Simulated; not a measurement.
# NbAs: X-ray emission and the states behind it

NbAs in the tetragonal space group I4₁md, a = 3.452 Å and c = 11.680 Å. Computed with PBE (a plane-wave cutoff of 420 eV and 14 × 14 × 14 k-points); the density of states was taken on 24 × 24 × 24 k-points. Each emission line was made from the density of states around the emitting atom, broadened by 0.5 eV (Gaussian, full width) and by the core hole's lifetime, without transition matrix elements; energies count from the Fermi level, not from the core level.

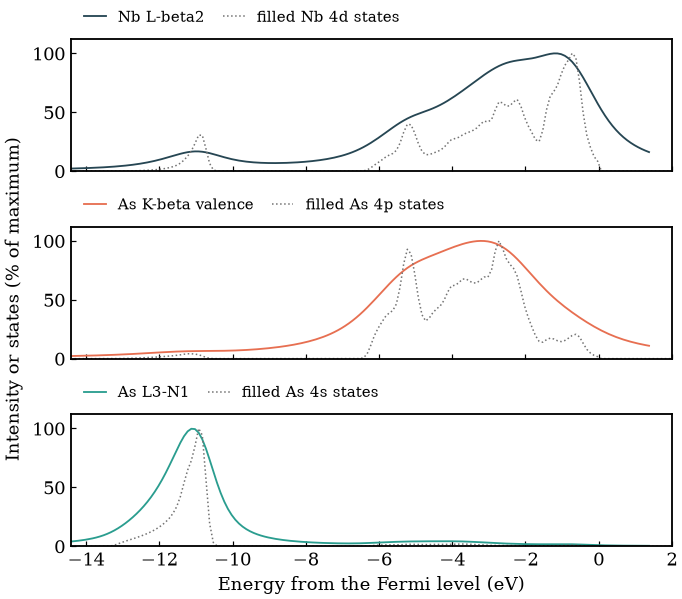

Maxima of at least 15 % of a line's height: Nb L-beta2 at −11.0 eV (17 %) and −1.2 eV (100 %); As K-beta valence at −3.2 eV; As L3-N1 at −11.1 eV. Each line shows only some of the states around its own atom: Nb L-beta2 the d states of Nb; As K-beta valence the p states of As; As L3-N1 the s states of As.

Measured cost: 87 s on 2 threads of Intel Xeon Platinum 8488C (Sapphire Rapids), shared host (SCF, bands and DOS, PBE, NbAs, 4 atoms, k-mesh 14×14×14, cutoff 420 eV, dense mesh 24×24×24).
